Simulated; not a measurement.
# I₂: crystal structure

I₂ (space group Im3̄m, No. 229), a = 4.027 Å. Cell and atoms were relaxed with PBEsol.

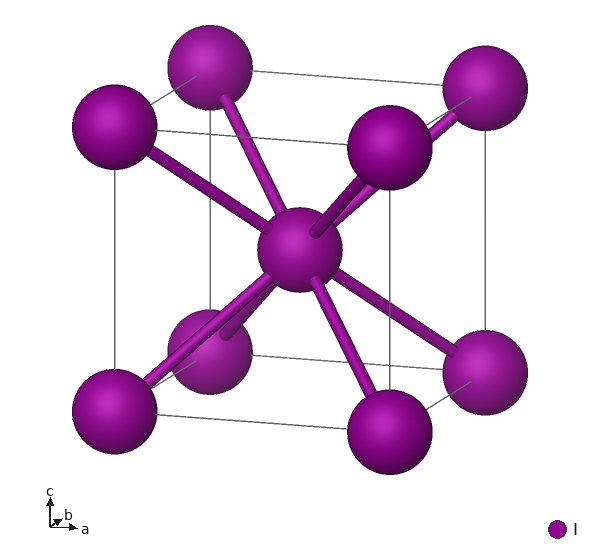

The picture shows more atoms than one cell owns: a corner is shared by eight cells, an edge by four and a face by two. That gives:

| element | place | drawn | share of each | atoms |
| --- | --- | --- | --- | --- |
| I | at a corner | 8 | 1/8 | 1 |
| I | inside | 1 | 1 | 1 |

So the cell holds 2 I.

Its volume is 65.28 Å³ and the atoms in it weigh 253.81 u, so the density is 253.81 × 1.6605 / 65.28 = 6.46 g/cm³.

Whether I₂ takes this structure at room conditions isn't tested here.

The underlying crystal structure is not the ambient form of I₂, or its cell was measured under non-ambient conditions.

The run (cell relaxation, PBEsol, I, 2 atoms, k-mesh 10×10×10, cutoff 420 eV) took 5.6 s on 4 threads of AMD EPYC 7B13 (Zen 3), shared host.
